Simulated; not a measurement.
# Counting the atoms in a cell of I₂

I₂ (space group I4₁22, No. 98); a = 6.081 Å and c = 15.330 Å. The picture shows the structure after relaxing cell and atoms with PBEsol.

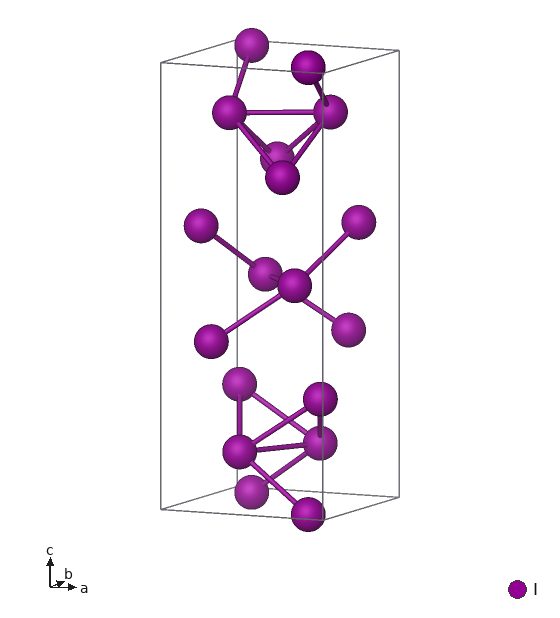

The picture shows more atoms than one cell owns: a corner is shared by eight cells, an edge by four and a face by two. That gives:

| element | place | drawn | share of each | atoms |
| --- | --- | --- | --- | --- |
| I | on a face | 4 | 1/2 | 2 |
| I | inside | 14 | 1 | 14 |

So the cell holds 16 I.

Its volume is 566.86 Å³ and the atoms in it weigh 2030.47 u, so the density is 2030.47 × 1.6605 / 566.86 = 5.95 g/cm³.

The structure is taken as given: this run doesn't tell whether it is the form that the compound takes at room conditions.

The underlying crystal structure is not the ambient form of I₂, or its cell was measured under non-ambient conditions.

The run (cell relaxation, PBEsol, I, 8 atoms, k-mesh 8×8×8, cutoff 420 eV) took 63 s on 4 threads of AMD EPYC 7B13 (Zen 3), shared host.
